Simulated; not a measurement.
## TiC: single-point calculation

The run: single-point calculation of TiC (Cm, 2 atoms in the cell). Method and program: DFT PBE, scalar-relativistic, plane waves, PAW, no spin polarisation.

The structure derives from an entry of the Crystallography Open Database. It belongs to a series of runs on one base structure; here: atom 1 (Ti) moved by (-0.200, -0.100) A along x and z. Figures and captions count atoms from 1; the log counts them from 0 in places.

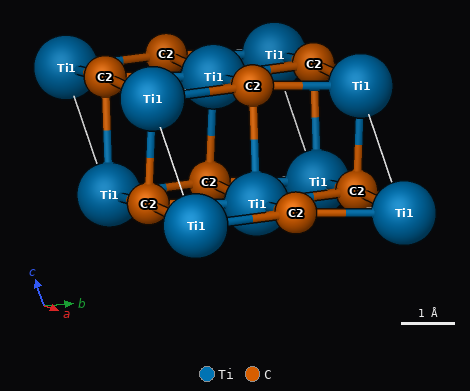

*The structure (ball-and-stick view of the cell 2 times as large as that of the calculation, set on its symmetry axes, seen slightly off an axis; atoms are numbered from 1 in the order of the input). An atom can appear more than once, as a periodic image.*

Near neighbours in the periodic cell (some may lie outside the picture): Ti has 6 C at 1.97 to 2.37 Å; C has 6 Ti at 1.97 to 2.37 Å.

## Input
```yaml
crystal:
  lattice:
    - [0.0, 2.1664615256, 2.1664615256]
    - [2.1664615256, 0.0, 2.1664615256]
    - [2.1664615256, 2.1664615256, 0.0]
  atoms:
    - { symbol: Ti, position: [0.0230791082, -0.0692373247, -0.0230791082] }
    - { symbol: C, position: [0.5, 0.5, 0.5] }
basis:
  ecutwfc: 420
kpoints:
  mp_grid: { grid: [24, 24, 24] }
hamiltonian:
  xc: pbe
scf:
  occupations: { method: gaussian, width: 0.15 }
output:
  forces: true
  stress: true
  eigenvalues: true
  write_density: true
  write_potential: true
  elf: true
  volumetric_format: npy
```

Launch command:
```bash
dft run input.yaml --threads 2 --pin off --max-ram 5120MiB --backend cpu --events-out ev --progress --plain --runs-dir out
```

## Log
```
Engine: dft, x86_64-unknown-linux-gnu
Pseudopotentials: kind: paw
Pseudopotential: Ti, paw, valence charge 12, recommended cutoff 420 eV (normal), Ti.paw
Pseudopotential: C, paw, valence charge 4, recommended cutoff 420 eV (normal), C.paw
Functional definition: PBE
  parameter kappa = 0.804
  parameter beta = 0.06672455060314922
  exchange = pbe_x(kappa = kappa, mu = beta*pi^2/3)
  correlation = pbe_c(beta = beta)
Crystal: 2 atoms, lattice volume = 20.337 Å³
Basis set: ecut = 420 eV, 411 PW (Γ), exchange–correlation on 48×48×48 points (8 copies of the dense FFT grid, shifted against one another)
Bands: 12, of which v1, the nominal top of the filled ones, is band 8 counted from 1 (7 counted from 0)
Symmetry: 2 space group operations
Space group: Cm (ITA 8), of the structure as read, at distance tolerance 2.7e-5 Å
k-points: 3614 of 13824 (time reversal used)
Non-local potential: Ti, projectors of the file, l = 0: 3, l = 1: 2, l = 2: 3, l = 3: 1
Non-local potential: C, projectors of the file, l = 0: 2, l = 1: 2, l = 2: 1
PAW form: soft (Blöchl's): semilocal exchange-correlation on the pseudo side does not see the compensation charge
PAW one-centre angular grid: Ti, 590 points (default); XC on 64 Gauss nodes
PAW one-centre angular grid: C, 110 points (default); XC on 64 Gauss nodes
Initial density: superposition of atomic densities (neutral atoms: chi_scale 0, normalization atom), corrected by the library's trained network
Initial wavefunctions: pseudopotential atomic-orbital guess
Functional: x = pbe(κ = 0.804, μ = 0.2195149727645171), c = pbe(β = 0.06672455060314922)
SCF iter   1: F=—  HF=-2752.051557 eV  |F-HF|=—  |Δ(HF+E_count)|=         —  Δρ=3.35e-3  dr2=1.43e-3  ethr=1.77e-3  ⟨swp⟩=4.3  Hψ=215121  notcnv=0
preconditioner: auto → none  [metal: Δε(μ)=0.003 eV  Ē_g=7.908 eV  σ=0.150 eV  W_gap=0.01  n_scr=8 (ndim 8)  ℏωp=23.3 eV  f_vac=0.000  D(μ)=0.13/eV (n_scr^D=0)  sad-step TF]
SCF iter   2: F=—  HF=-2752.051142 eV  |F-HF|=—  |Δ(HF+E_count)|=   4.15e-4  Δρ=2.05e-3  dr2=6.25e-4  ethr=8.96e-6  ⟨swp⟩=1.0  Hψ=72385  notcnv=0
SCF iter   3: F=—  HF=-2752.051100 eV  |F-HF|=—  |Δ(HF+E_count)|=   4.19e-5  Δρ=1.94e-4  dr2=3.17e-6  ethr=3.91e-6  ⟨swp⟩=2.5  Hψ=55951  notcnv=0
SCF iter   4: F=—  HF=-2752.051099 eV  |F-HF|=—  |Δ(HF+E_count)|=   7.46e-7  Δρ=4.28e-5  dr2=1.84e-7  ethr=1.98e-8  ⟨swp⟩=2.3  Hψ=67115  notcnv=0
iter 5 did not close the SCF: its close was put off for the readings that it lacked (scf_convergence_deferred on its scf_iter line)
SCF iter   5: F=-2752.051099 eV  HF=-2752.051099 eV  |F-HF|=8.46e-10  |Δ(HF+E_count)|=   5.04e-8  Δρ=5.38e-6  dr2=2.87e-9  ethr=1.15e-9  ⟨swp⟩=2.7  Hψ=67386  notcnv=0
SCF iter   6: F=-2752.051099 eV  HF=-2752.051099 eV  |F-HF|=1.49e-10  |Δ(HF+E_count)|=   1.40e-9  Δρ=1.18e-6  dr2=2.01e-10  ethr=1.79e-11  ⟨swp⟩=4.9  Hψ=209615  notcnv=0
SCF 1 converged in 6 iterations: F = -2752.051099 eV  dr2 = 2.01e-10
  greatest PAW one-centre occupation: 0.999 electrons in one spin orbital (limit 2), on the Ti atom at site 0 (counted from 0), in its partial waves of l = 0
SCF converged after 6 iterations
Free energy (F): -2752.051099 eV
Harris-Foulkes:  -2752.051099 eV  (|F-HF|=1.49e-10)
Internal energy: -2752.049583 eV  (E = F + TS)
E sigma→0 (E₀):  -2752.050341 eV
Entropy (-TS):   -0.001516 eV (-0.758 meV/atom)
Fermi energy:    14.748393 eV
--- Per-component energies (eV) ---
  E_band       = -111.158964
  E_kinetic    = 363.547391
  E_local      = -784.130122  (includes V_loc(G=0)·N_el)
  E_nonlocal   = 32.322112
  E_hartree    = 318.539141
  E_xc         = -147.634541
  E_vxc        = -184.375359  (∫ρ·V_xc dr)
  E_paw        = -1145.490490  (= ΣΔE_a)
  E_vpaw       = -175.601518  (= ΣTr[D̂ρ^β])
  E_aug_tail   = 0.000144  (compensation charges beyond the density's cutoff)
  E_ewald      = -1389.203218
  E_smearing   = -0.001516  (= −TS)
  E_closure    = 0.000000  (closes the sum)
  Σ components = -2752.051099   (vs F -2752.051099, Δ=0.00e0)
--- Forces (eV/Å), atoms counted from 1 ---
  atom   1  Ti     1.89772725     0.00000000     0.77312671
  atom   2  C     -1.89773393     0.00000000    -0.77313330
  max |Σ_I F_I| component: 6.69e-6 eV/Å
--- Stress (GPa, compression-positive) ---
       13.398326       0.000000      -2.717847
        0.000000       0.661373       0.000000
       -2.717846       0.000000       3.773699
  P = ⅓ Tr σ = 5.9445 GPa (59.445 kbar)
--- Band table (eV; the first three rows and the last of 3614) ---
  k-point 0: bands = ["-41.8500", "-17.9003", "-17.8938", "-17.8924", "2.3333", "14.3671", "14.4837", "14.7586", "15.3696", "16.2331", "17.4114", "17.7347"]
  k-point 1: bands = ["-41.8488", "-17.9063", "-17.8973", "-17.8937", "2.3729", "14.1288", "14.4711", "14.8472", "15.3805", "16.1229", "17.2893", "17.8811"]
  k-point 2: bands = ["-41.8451", "-17.9315", "-17.9009", "-17.8963", "2.4904", "13.7147", "14.3200", "14.8927", "15.4121", "15.9522", "17.0672", "18.3395"]
  k-point 3613: bands = ["-41.7520", "-18.3356", "-18.0678", "-18.0676", "4.6379", "11.2757", "12.3232", "14.4128", "15.5302", "17.8149", "18.1941", "18.2010"]
```

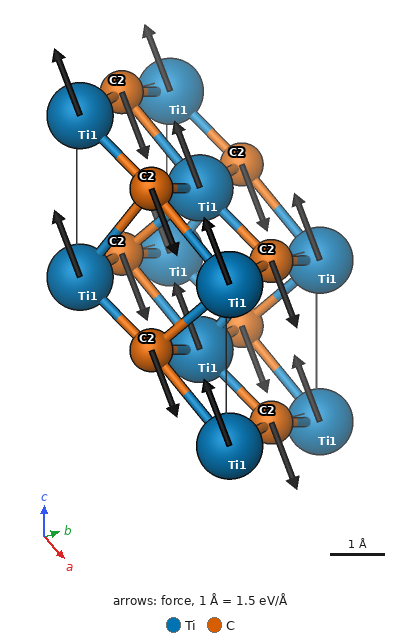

*Forces on the atoms as black arrows (ball-and-stick view of the cell 2 times as large as that of the calculation, set on its symmetry axes, seen slightly off an axis; atoms are numbered from 1 in the order of the input).*

The largest act on C2 (2.05 eV/Å); Ti1 (2.05 eV/Å). The geometry is not a stationary point of this energy.

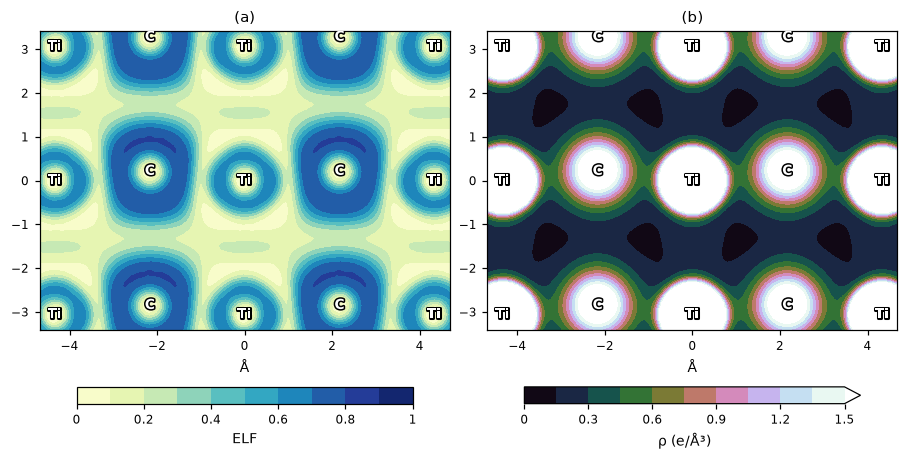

*(a) ELF; (b) valence pseudo-density on the (100) plane of the conventional cell.*

Ti–C (2.18 Å): the density is about 0.49 e/Å³ at the midpoint; the ELF is about 0.30 at the midpoint (a polar contact without a shared pair, in a metal). Away from the nuclei the density in this plane falls to 0.13 e/Å³ at its lowest. The strong features right at Ti lie inside the PAW spheres (semicore, d or f shells) and say nothing about bonding. The fields are those of the smooth PAW valence density.

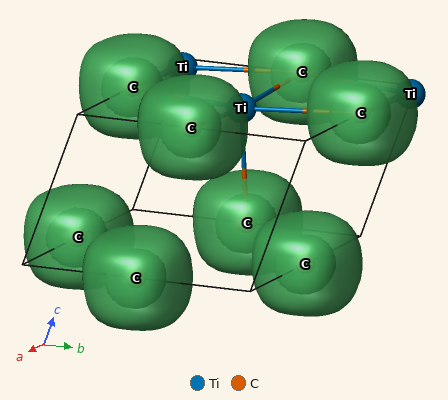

*Isosurface of the ELF at 0.7 (green), seen slightly off an axis. Core shells and regions of very low density are left out. Sticks mark near contacts. The outline is the cell set on symmetry axes.*

Along the contacts the grid gives the following. Ti–C (1.97 Å): the ELF is about 0.35 at the midpoint (no shared pair; the contact is polar). Ti–C (2.08 Å): the ELF is about 0.30 at the midpoint; no shared pair; the contact is polar.

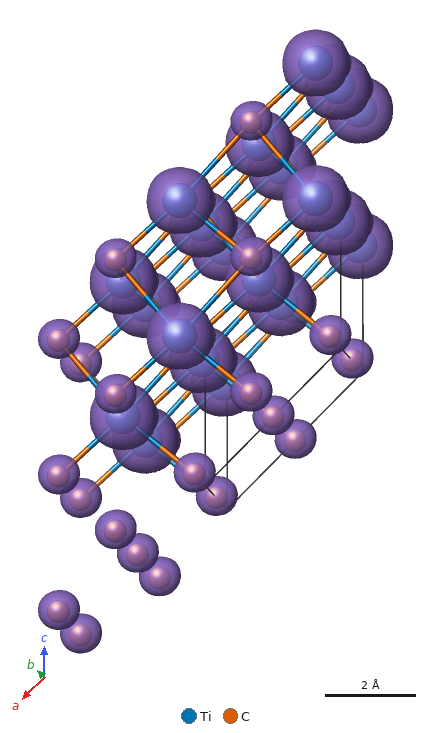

*Isosurface of the valence charge density (pseudo) at 1.5 e/Å³ (purple), seen at an oblique angle. Sticks mark near contacts. The outline is the cell set on symmetry axes.*

At this value the density breaks into separate islands; it holds about 50 % of the electrons treated as valence (semicore included). It is pinched off along the Ti–C (1.97 Å), Ti–C (2.08 Å), Ti–C (2.18 Å) and Ti–C (2.28 Å) contacts. On the grid the lowest density along these lines, outside the cores, is 0.77 e/Å³ (Ti–C, 1.97 Å), 0.61 e/Å³ (Ti–C, 2.08 Å), 0.49 e/Å³ (Ti–C, 2.18 Å) and 0.41 e/Å³ (Ti–C, 2.28 Å).

## Summary

| quantity | value |
| --- | --- |
| outcome | converged |
| space group (tolerance 0.01 Å) | Cm (8) |
| electrons treated | 16 |
| free energy | −2752.0511 eV |
| Fermi energy | 14.748 eV |
| gap on the k-point mesh | none (metallic) |
| pressure | 5.94 GPa |
| largest force (length of the vector) | 2.049 eV/Å |
| hardware | 2 threads of Intel Xeon (Sapphire Rapids), 32 GiB of memory available, shared host |
| wall time | 34 s (CPU time 68 s) |
| peak memory | 1.4 GiB |
